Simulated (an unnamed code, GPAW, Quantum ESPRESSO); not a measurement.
# Bands by layer and vacuum level of bilayer T-SnBr2, part 3 of 6

How far below the vacuum do the levels of bilayer T-SnBr2 lie, and where along the normal do they sit? Spin–orbit coupling is left out of the bands unless a step names it.

unnamed code, Quantum ESPRESSO 7.5 and GPAW 26.7.0; DFT, LDA, plane-wave PAW, default files, scalar-relativistic (the session's first sound run).

So far, gap on the k-mesh (eV): step 2 (the crystal that the slab is cut from) 1.75.

### Step 5. Quantum ESPRESSO: self-consistent run

This step: DFT, LDA, plane waves, ultrasoft GBRV pseudopotentials, scalar-relativistic (Quantum ESPRESSO 7.5).

The main run's cell is run in Quantum ESPRESSO, with other potentials, to see which digits hang on the program.

scf.in

```
&control
  calculation = 'scf'
  prefix = 'pes'
  outdir = './tmp'
  pseudo_dir = './pp'
  tprnfor = .true.
/
&system
  ibrav = 0
  nat = 6
  ntyp = 2
  ecutwfc = 40.0
  ecutrho = 200.0
  occupations = 'smearing'
  nbnd = 40
  smearing = 'fd'
  degauss = 0.00147
/
&electrons
  conv_thr = 3.6e-08
  mixing_beta = 0.3
  electron_maxstep = 120
  mixing_mode = 'local-TF'
/
ATOMIC_SPECIES
Br 79.9040 br_lda_v1.4.uspp.F.UPF
Sn 118.7100 sn_lda_v1.4.uspp.F.UPF
CELL_PARAMETERS angstrom
 4.329809838 0.000000000 0.000000000
 -2.164904919 3.749725313 0.000000000
 0.000000000 0.000000000 24.905507494
ATOMIC_POSITIONS crystal
Br 0.333333333 0.666666667 0.675628366
Sn 0.000000000 0.000000000 0.612620571
Br 0.666666667 0.333333333 0.549715015
Br 0.333333333 0.666666667 0.450284986
Sn -0.000000000 -0.000000000 0.387379429
Br 0.666666667 0.333333333 0.324371634
K_POINTS automatic
6 6 1 0 0 0
```

On the command line:

```console
$ OMP_NUM_THREADS=1 mpirun -n 4 pw.x -nk 4 -in scf.in > scf.out
```

Log:

```text
Program PWSCF v.7.5 starts

     This program is part of the open-source Quantum ESPRESSO suite
     for quantum simulation of materials; please cite
         "P. Giannozzi et al., J. Phys.:Condens. Matter 21 395502 (2009);
         "P. Giannozzi et al., J. Phys.:Condens. Matter 29 465901 (2017);
         "P. Giannozzi et al., J. Chem. Phys. 152 154105 (2020);
          URL
     in publications or presentations arising from this work. More details at

     Parallel version (MPI & OpenMP), running on       4 processor cores
     Number of MPI processes:                 4
     Threads/MPI process:                     1

     MPI processes distributed on     1 nodes
     109674 MiB available memory on the printing compute node when the environment starts

     Current dimensions of program PWSCF are:
     Max number of different atomic species (ntypx) = 10
     Max number of k-points (npk) =  40000
     Max angular momentum in pseudopotentials (lmaxx) =  4
     Message from routine setup:
     using ibrav=0 with symmetry is DISCOURAGED, use correct ibrav instead

     K-points division:     npool     =       4
     Subspace diagonalization in iterative solution of the eigenvalue problem:
     a serial algorithm will be used

     G-vector sticks info
     --------------------
     sticks:   dense  smooth     PW     G-vecs:    dense   smooth      PW
     Sum         925     745    211               130459    93489   14725

     Using Slab Decomposition

     bravais-lattice index     =            0
     lattice parameter (alat)  =       8.1822  a.u.
     unit-cell volume          =    2728.7282 (a.u.)^3
     number of atoms/cell      =            6
     number of atomic types    =            2
     number of electrons       =        56.00
     number of Kohn-Sham states=           40
     kinetic-energy cutoff     =      40.0000  Ry
     charge density cutoff     =     200.0000  Ry
     scf convergence threshold =      3.6E-08
     mixing beta               =       0.3000
     number of iterations used =            8  local-TF  mixing
     Exchange-correlation=  SLA  PZ   NOGX NOGC
                           (   1   1   0   0   0   0   0)

     celldm(1)=   8.182155  celldm(2)=   0.000000  celldm(3)=   0.000000
     celldm(4)=   0.000000  celldm(5)=   0.000000  celldm(6)=   0.000000

     crystal axes: (cart. coord. in units of alat)
               a(1) = (   1.000000   0.000000   0.000000 )
               a(2) = (  -0.500000   0.866025   0.000000 )
               a(3) = (   0.000000   0.000000   5.752102 )

     reciprocal axes: (cart. coord. in units 2 pi/alat)
               b(1) = (  1.000000  0.577350 -0.000000 )
               b(2) = (  0.000000  1.154701  0.000000 )
               b(3) = (  0.000000 -0.000000  0.173849 )

     PseudoPot. # 1 for Br read from file:
     ./pp/br_lda_v1.4.uspp.F.UPF
     Pseudo is Ultrasoft + core correction, Zval =  7.0
     Generated by new atomic code, or converted to UPF format
     Using radial grid of  879 points,  6 beta functions with:
                l(1) =   0
                l(2) =   0
                l(3) =   1
                l(4) =   1
                l(5) =   2
                l(6) =   2
     Q(r) pseudized with  8 coefficients,  rinner =    1.100   1.100   1.100
                                                       1.100   1.100

     PseudoPot. # 2 for Sn read from file:
     ./pp/sn_lda_v1.4.uspp.F.UPF
     Pseudo is Ultrasoft + core correction, Zval = 14.0
     Generated by new atomic code, or converted to UPF format
     Using radial grid of  891 points,  6 beta functions with:
                l(1) =   0
                l(2) =   0
                l(3) =   1
                l(4) =   1
                l(5) =   2
                l(6) =   2
     Q(r) pseudized with  8 coefficients,  rinner =    1.350   1.350   1.350
                                                       1.350   1.350

     atomic species   valence    mass     pseudopotential
     Br                7.00    79.90400     Br( 1.00)
     Sn               14.00   118.71000     Sn( 1.00)

     12 Sym. Ops., with inversion, found

   Cartesian axes

     site n.     atom                  positions (alat units)
         1        Br     tau(   1) = (  -0.0000000   0.5773503   3.8862832  )
         2        Sn     tau(   2) = (   0.0000000   0.0000000   3.5238560  )
         3        Br     tau(   3) = (   0.5000000   0.2886751   3.1620168  )
         4        Br     tau(   4) = (  -0.0000000   0.5773503   2.5900851  )
         5        Sn     tau(   5) = (   0.0000000   0.0000000   2.2282460  )
         6        Br     tau(   6) = (   0.5000000   0.2886751   1.8658187  )

     number of k points=     7  Fermi-Dirac smearing, width (Ry)=  0.0015
                       cart. coord. in units 2pi/alat
        k(    1) = (   0.0000000   0.0000000   0.0000000), wk =   0.0555556
        k(    2) = (   0.0000000   0.1924501   0.0000000), wk =   0.3333333
        k(    3) = (   0.0000000   0.3849002   0.0000000), wk =   0.3333333
        k(    4) = (   0.0000000  -0.5773503   0.0000000), wk =   0.1666667
        k(    5) = (   0.1666667   0.2886751   0.0000000), wk =   0.3333333
        k(    6) = (   0.1666667   0.4811252   0.0000000), wk =   0.6666667
        k(    7) = (   0.3333333   0.5773503   0.0000000), wk =   0.1111111

     Dense  grid:   130459 G-vectors     FFT dimensions: (  40,  40, 216)

     Smooth grid:    93489 G-vectors     FFT dimensions: (  36,  36, 192)

     Initial potential from superposition of free atoms

     starting charge      53.9999, renormalised to      56.0000

     negative rho (up, down):  3.759E-04 0.000E+00
     Starting wfcs are   34 randomized atomic wfcs +    6 random wfcs

     Self-consistent Calculation

     iteration #  1     ecut=    40.00 Ry     beta= 0.30
     Davidson diagonalization with overlap
     ethr =  1.00E-02,  avg # of iterations =  8.1

     Threshold (ethr) on eigenvalues was too large:
     Diagonalizing with lowered threshold

     Davidson diagonalization with overlap
     ethr =  9.83E-04,  avg # of iterations =  1.7

     negative rho (up, down):  2.737E-04 0.000E+00

     total energy              =    -504.48897831 Ry
     estimated scf accuracy    <       0.63067540 Ry

     iteration #  2     ecut=    40.00 Ry     beta= 0.30
[...]
estimated scf accuracy    <       0.01201696 Ry

     iteration #  5     ecut=    40.00 Ry     beta= 0.30
     Davidson diagonalization with overlap
     ethr =  2.15E-05,  avg # of iterations =  3.0

     negative rho (up, down):  5.507E-03 0.000E+00

     total energy              =    -504.31685043 Ry
     estimated scf accuracy    <       0.00188978 Ry

     iteration #  6     ecut=    40.00 Ry     beta= 0.30
     Davidson diagonalization with overlap
     ethr =  3.37E-06,  avg # of iterations =  5.6

     negative rho (up, down):  5.955E-03 0.000E+00

     total energy              =    -504.31702639 Ry
     estimated scf accuracy    <       0.00097502 Ry

     iteration #  7     ecut=    40.00 Ry     beta= 0.30
     Davidson diagonalization with overlap
     ethr =  1.74E-06,  avg # of iterations =  2.1

     negative rho (up, down):  5.740E-03 0.000E+00

     total energy              =    -504.31754716 Ry
     estimated scf accuracy    <       0.00051926 Ry

     iteration #  8     ecut=    40.00 Ry     beta= 0.30
     Davidson diagonalization with overlap
     ethr =  9.27E-07,  avg # of iterations =  1.0

     negative rho (up, down):  3.166E-03 0.000E+00

     total energy              =    -504.31705371 Ry
     estimated scf accuracy    <       0.00054044 Ry

     iteration #  9     ecut=    40.00 Ry     beta= 0.30
     Davidson diagonalization with overlap
     ethr =  9.27E-07,  avg # of iterations =  6.9

     negative rho (up, down):  2.681E-03 0.000E+00

     total energy              =    -504.31722831 Ry
     estimated scf accuracy    <       0.00057298 Ry

     iteration # 10     ecut=    40.00 Ry     beta= 0.30
     Davidson diagonalization with overlap
     ethr =  9.27E-07,  avg # of iterations =  2.3

     negative rho (up, down):  1.119E-03 0.000E+00

     total energy              =    -504.31721710 Ry
     estimated scf accuracy    <       0.00007718 Ry

     iteration # 11     ecut=    40.00 Ry     beta= 0.30
     Davidson diagonalization with overlap
     ethr =  1.38E-07,  avg # of iterations =  6.6

     negative rho (up, down):  6.088E-04 0.000E+00

     total energy              =    -504.31723375 Ry
     estimated scf accuracy    <       0.00000238 Ry

     iteration # 12     ecut=    40.00 Ry     beta= 0.30
     Davidson diagonalization with overlap
     ethr =  4.25E-09,  avg # of iterations =  2.7

     negative rho (up, down):  1.831E-04 0.000E+00

     total energy              =    -504.31723176 Ry
     estimated scf accuracy    <       0.00000083 Ry

     iteration # 13     ecut=    40.00 Ry     beta= 0.30
     Davidson diagonalization with overlap
     ethr =  1.48E-09,  avg # of iterations =  4.6

     negative rho (up, down):  9.963E-05 0.000E+00

     total energy              =    -504.31723178 Ry
     estimated scf accuracy    <       0.00000056 Ry

     iteration # 14     ecut=    40.00 Ry     beta= 0.30
     Davidson diagonalization with overlap
     ethr =  1.01E-09,  avg # of iterations =  2.0

     negative rho (up, down):  7.361E-05 0.000E+00

     total energy              =    -504.31723170 Ry
     estimated scf accuracy    <       0.00000013 Ry

     iteration # 15     ecut=    40.00 Ry     beta= 0.30
     Davidson diagonalization with overlap
     ethr =  2.35E-10,  avg # of iterations =  3.0

     negative rho (up, down):  7.060E-05 0.000E+00

     End of self-consistent calculation

          k = 0.0000 0.0000 0.0000 ( 11633 PWs)   bands (ev):

   -22.0618 -22.0618 -22.0618 -22.0618 -22.0618 -22.0617 -22.0462 -22.0462
   -22.0462 -22.0462 -16.2056 -15.9580 -15.6912 -15.4944  -7.5874  -7.4377
    -3.7324  -3.6560  -3.6560  -3.4132  -3.4132  -3.3498  -3.3498  -3.2272
    -3.2272  -2.9569  -2.5235  -1.7442   0.1981   0.4341   1.7979   1.7979
     2.0262   2.0262   4.3365   4.4206   5.1231   5.8516   6.2251   6.2381

          k = 0.0000 0.1925 0.0000 ( 11646 PWs)   bands (ev):

   -22.0674 -22.0673 -22.0613 -22.0613 -22.0598 -22.0597 -22.0465 -22.0464
   -22.0438 -22.0438 -16.1138 -15.8853 -15.6421 -15.4717  -7.6640  -7.6084
    -4.5741  -4.1214  -3.9927  -3.8852  -3.7386  -3.6564  -3.3114  -3.2973
    -3.0803  -2.7882  -1.9126  -1.7212   0.7994   1.0274   1.7464   2.0799
     2.1035   2.3310   4.6549   4.7079   5.1652   5.4364   5.5897   6.2739

          k = 0.0000 0.3849 0.0000 ( 11660 PWs)   bands (ev):

   -22.0784 -22.0781 -22.0611 -22.0611 -22.0569 -22.0568 -22.0461 -22.0461
   -22.0381 -22.0381 -15.8943 -15.7237 -15.5497 -15.4525  -7.9933  -7.9036
    -5.4079  -4.8807  -4.4189  -4.3564  -4.1339  -3.8363  -3.3887  -3.2679
    -3.0483  -3.0081  -2.0224  -1.5841   1.1367   1.4724   2.5324   2.6765
     2.8143   2.9588   4.2904   5.0374   5.3855   5.4578   6.1410   6.3400

          k = 0.0000-0.5774 0.0000 ( 11686 PWs)   bands (ev):

   -22.0839 -22.0836 -22.0613 -22.0612 -22.0562 -22.0561 -22.0453 -22.0452
[...]
k = 0.1667 0.2887 0.0000 ( 11646 PWs)   bands (ev):

[...]
k = 0.1667 0.4811 0.0000 ( 11672 PWs)   bands (ev):

[...]
-5.5157  -5.0441  -4.9299  -4.7091  -4.2982  -4.1134  -3.6003  -3.4225
    -3.0461  -2.9142  -1.7390  -1.5546   1.7870   1.9592   2.5778   2.7253
     2.9365   3.2260   4.4697   5.2923   5.7947   6.0181   6.1885   6.6873

          k = 0.3333 0.5774 0.0000 ( 11700 PWs)   bands (ev):

   -22.0730 -22.0730 -22.0727 -22.0727 -22.0533 -22.0531 -22.0416 -22.0416
   -22.0415 -22.0415 -15.6025 -15.6025 -15.5133 -15.5133  -8.1990  -8.1030
    -5.3611  -5.3611  -4.8693  -4.8693  -4.8483  -4.3867  -3.5753  -3.5753
    -2.8948  -2.8948  -1.7674  -1.2499   2.3688   2.3688   2.8046   2.8706
     2.8706   3.0405   5.1989   5.9006   5.9006   6.1129   6.3714   6.3715

     the Fermi energy is    -0.2509 ev

!    total energy              =    -504.31723174 Ry
     estimated scf accuracy    <       0.00000003 Ry
     smearing contrib. (-TS)   =      -0.00000000 Ry
     internal energy E=F+TS    =    -504.31723174 Ry

     The total energy is F=E-TS. E is the sum of the following terms:
     one-electron contribution =   -1934.12639057 Ry
     hartree contribution      =     984.01789508 Ry
     xc contribution           =    -187.98877309 Ry
     ewald contribution        =     633.78003683 Ry

     convergence has been achieved in  15 iterations

     negative rho (up, down):  7.060E-05 0.000E+00

     Forces acting on atoms (cartesian axes, Ry/au):

     atom    1 type  1   force =     0.00000000    0.00000000    0.00291147
     atom    2 type  2   force =     0.00000000   -0.00000000    0.00203900
     atom    3 type  1   force =     0.00000000    0.00000000    0.00091594
     atom    4 type  1   force =     0.00000000    0.00000000   -0.00091594
     atom    5 type  2   force =     0.00000000    0.00000000   -0.00203900
     atom    6 type  1   force =    -0.00000000   -0.00000000   -0.00291147

     Total force =     0.005191     Total SCF correction =     0.000173

     XML data file, charge density, pseudopotentials, collected wavefunctions

     Called by init_run:

     Called by electrons:

     Called by c_bands:

     Called by *egterg:

     Called by h_psi:
                                        0.00s GPU  (     166 calls)

     General routines

     Parallel routines

=------------------------------------------------------------------------------=
   JOB DONE.
=------------------------------------------------------------------------------=
```

This step gave:

- free energy: -6861.5855 eV
- Fermi energy: -0.2509 eV
- gap on the k-mesh: 1.448 eV

### Step 6. Quantum ESPRESSO: planar potential

pp.x writes the bare plus Hartree potential and average.x takes its planar mean, whose flat part in the vacuum is the vacuum level.

pp.in

```
&inputpp
  prefix = 'pes'
  outdir = './tmp'
  filplot = 'v.dat'
  plot_num = 11
/
```

average.in

```
1
v.dat
1.0
400
3
3.779
```

On the command line:

```console
$ OMP_NUM_THREADS=1 pp.x -in pp.in > pp.out
$ OMP_NUM_THREADS=1 average.x < average.in > average.out
```

Log:

```text
[banner, memory and clock lines left out]
Program POST-PROC v.7.5 starts

          URL

     ./tmp/pes.save/

     IMPORTANT: XC functional enforced from input :
     Exchange-correlation= PZ
                           (   1   1   0   0   0   0   0)
     Any further DFT definition will be discarded
     Please, verify this is what you really want

     G-vector sticks info

     negative rho (up, down):  7.060E-05 0.000E+00

     Calling punch_plot, plot_num =  11
     Writing data to file  v.dat
     Message from routine chdens:
     namelist plot not found or invalid, exiting
```

Numbers from this step:

* ionisation potential, upper face: 6.193 eV
* upper vacuum level less the lowest empty level (Kohn–Sham affinity): 4.745 eV
* ionisation potential, lower face: 6.193 eV

The planar mean, electrostatic potential oscillates, so the rows of the table below give means over windows of 2.5 Å about each position, cut where the curve ends. Its maxima inside the range that stand out by 2 % of the span (Å: eV): 8.0: 7.14, 11.2: 7.07, 12.5: 4.77, 13.7: 7.07, 16.9: 7.14. Its minima: 7.5: 1.46, 9.7: -7.47, 11.8: 1.35, 13.1: 1.35, 15.3: -7.47, 17.4: 1.46.

From the valence-band maximum. Table of planar mean, electrostatic potential by z; means over each step:

```csv
z (Å),"planar mean, electrostatic potential (eV)"
0.0,6.19
2.5,6.19
5.0,6.18
7.5,4.03
10.0,-2.67
12.5,3.91
15.0,-3.00
17.5,4.32
20.0,6.18
22.5,6.19
```

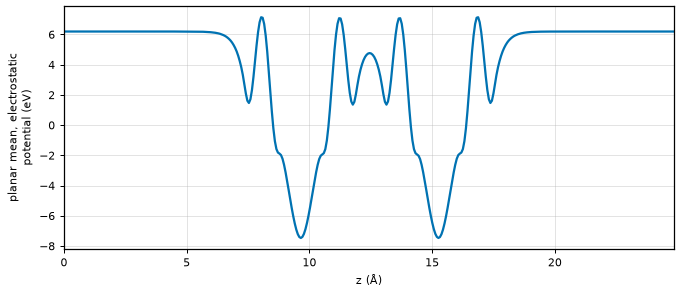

Planar mean, electrostatic potential against z.

(Part 3 of 6 ends here.)

[Logs are printed without paths, hosts, clocks, repeated set-up lines and the standing remarks that a program may print on its own settings, such as how far it seeks lower states.]

[Hosts, paths, dates, database ids (printed as entryN), source tags and the programs' standing remarks are cut or masked in the printed files.]

[Maps of the electrostatic potential energy from the unnamed code leave out the sawtooth potential of an applied field or a dipole correction, so their vacuum need not be flat; work functions include it.]
